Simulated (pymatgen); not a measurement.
# Reading strain from powder lines: BeP₂O₆

BeP₂O₆, orthorhombic, space group C222₁ (No. 20), a = 9.968 Å, b = 10.080 Å and c = 8.692 Å. Kinematic patterns for Cu Kα radiation (1.5418 Å), computed for this cell and for copies with all axes scaled by −1.0 % and +1.0 %.

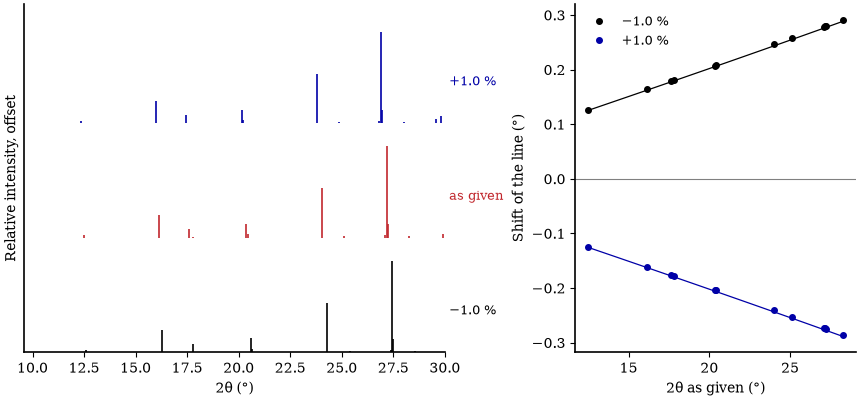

When every axis shrinks by 1.0 %, (110) at 12.49° moves by 0.13° and (310) at 28.28° by 0.29°. Differentiating Bragg's law gives Δ(2θ) = −2 tan θ · Δd/d (the curves on the right), so the same strain shifts lines at high angles most. That's why lattice constants are best taken from them.

Measured cost of the runs behind these results (pymatgen, X-ray powder pattern, BeP2O6): 3 runs, 2.2 to 2.5 s each, on 1 thread of Arm Neoverse N1, shared host.
